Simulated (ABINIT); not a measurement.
# Band structure of MgTe

MgTe, cubic, space group Fm3̄m (No. 225); a = 5.945 Å. The plot shows bands computed with LDA in ABINIT (a plane-wave cutoff of 1061 eV). Dots are the computed points. Zero is the top of the valence band.

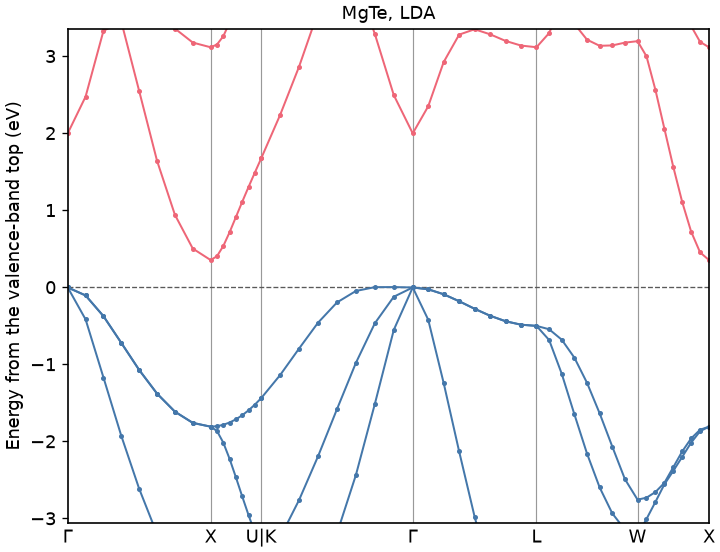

Along this path the valence-band top lies between Γ and K (about 13 % of the way from Γ) and the conduction-band bottom at X. The gap between them is 0.35 eV and indirect; the smallest vertical gap is 2.00 eV, at Γ. Spin–orbit coupling is left out; with Te in the crystal it would split and shift some of these bands, gaps included. This is not the usual form of MgTe, which has the space group P6₃mc.

| point | highest filled (eV) | lowest empty (eV) | difference (eV) |
| --- | --- | --- | --- |
| Γ | 0.00 | 2.00 | 2.00 |
| X | −1.81 | 0.35 | 2.16 |
| U | −1.44 | 1.67 | 3.11 |
| K | −1.44 | 1.67 | 3.11 |
| L | −0.50 | 3.11 | 3.62 |
| W | −2.76 | 3.19 | 5.95 |

Measured cost of this study's runs, whether or not they are used above (ABINIT, LDA, MgTe, 2 atoms, cutoff 39 Ha), all on 8 MPI ranks of Arm Neoverse V1, shared host:

| run | k-mesh | wall time |
| --- | --- | --- |
| SCF | 6×6×6 | 8.8 s |
| bands | – | 12 s |

Each time is that of one step. Some steps read the files of earlier runs, which need not all be listed here.
